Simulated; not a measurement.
## Run report: CH5As, single-point calculation

The run: single-point calculation of CH5As. Method and program: RKS SPW92/aug-cc-pVDZ.

Some settings of this run were made unusual or wrong on purpose. The geometry comes from this level: PBE0-D4/def2-TZVP. Figures and captions count atoms from 1; the log counts them from 0 in places.

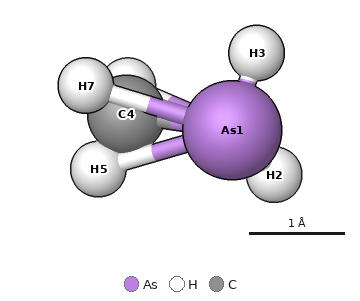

Figure 1. The input geometry (ball-and-stick view, seen at a tilt; atoms are numbered from 1 in the order of the input). Bond lengths as drawn: As–C 1.24 Å, As–H 0.86 to 1.62 Å and C–H 0.65 to 0.67 Å.

The input:
```yaml
crystal:
  periodic: [false, false, false]
  atoms:
    - {symbol: As, position_ang: [0.280607, 0.548938, 0.533715]}
    - {symbol: H, position_ang: [1.215704, 0.501789, 0.032951]}
    - {symbol: H, position_ang: [-0.116529, 1.151599, 0.066143]}
    - {symbol: C, position_ang: [-0.231767, -0.404033, -0.077494]}
    - {symbol: H, position_ang: [0.066355, -0.965854, 0.087898]}
    - {symbol: H, position_ang: [-0.199099, -0.359605, -0.722413]}
    - {symbol: H, position_ang: [-0.858251, -0.520091, 0.123573]}
basis:
  gaussian: {orbitals: aug-cc-pVDZ}
hamiltonian: {xc: {name: SPW92}}
output: {forces: true}
```

Run on 4 threads of Arm Neoverse V1, 23 GiB of memory available, shared host.

Command:
```bash
dft run in.yaml --threads 4 --pin off --events-out ev --progress --plain --max-ram 3916MiB
```

What the program printed:
```
Functional definition: SPW92
  name "SPW92"
  cite "Dirac, Proc. Camb. Phil. Soc. 26, 376 (1930) doi:10.1017/S0305004100016108"
  cite "Slater, Phys. Rev. 81, 385 (1951) doi:10.1103/PhysRev.81.385"
  cite "Perdew & Wang, Phys. Rev. B 45, 13244 (1992) doi:10.1103/PhysRevB.45.13244"
  exchange = slater_x
  correlation = pw_c
1000 factors; their error is unknown
mean field evaluation 1: about -61774.8214 eV, gradient 1.1e2 eV
mean field evaluation 2: about -61739.1435 eV, gradient 1.6e2 eV
mean field evaluation 4: about -61798.3268 eV, gradient 6.9e0 eV
mean field evaluation 8: about -61798.4071 eV, gradient 1.1e-1 eV
mean field evaluation 16: about -61798.4071 eV, gradient 9.3e-6 eV
mean field -61798.40709849 eV, -2271.0495724048 hartree, gradient 9.3e-6 eV, S^2 0.000000; 0 other end points of the search recorded, 0 dependent functions left out
the calculation of the forces begins
reference -61798.40721537 eV, -2271.0495767000 hartree; 22, 22 occupied and 82, 82 virtual orbitals, 1000 factors
Total energy: -61798.40721537 eV, -2271.0495767000 hartree
Atom 0 at     0.280607     0.548938     0.533715 Å, force    39.711986     9.114957    84.978898 eV/Å
Atom 1 at     1.215704     0.501789     0.032951 Å, force    24.659875     0.344917   -11.721806 eV/Å
Atom 2 at    -0.116529     1.151599     0.066143 Å, force   -31.680531    52.072807   -37.132220 eV/Å
Atom 3 at    -0.231767    -0.404033    -0.077494 Å, force    -8.404314    -2.429435    -1.910457 eV/Å
Atom 4 at     0.066355    -0.965854     0.087898 Å, force    26.395644   -52.186406    14.127605 eV/Å
Atom 5 at    -0.199099    -0.359605    -0.722413 Å, force     2.292263     3.600526   -63.886678 eV/Å
Atom 6 at    -0.858251    -0.520091     0.123573 Å, force   -52.974924   -10.517367    15.544657 eV/Å
Dipole moment:    -0.186615    -0.331489    -0.506695 e Å
```

What the run reported:

- outcome: converged
- total energy: −61798.4072 eV
- SCF solution under orbital rotations: stable
- largest force (length of the vector): 94.242 eV/Å
- dipole moment: 3.04 D
- wall time: 0.6 s (CPU time 2 s)
- peak memory: 0.13 GiB

What went wrong:

The input was spoiled on purpose: squeeze. The run converged all the same; its numbers are those of the faulty input and shouldn't be used.
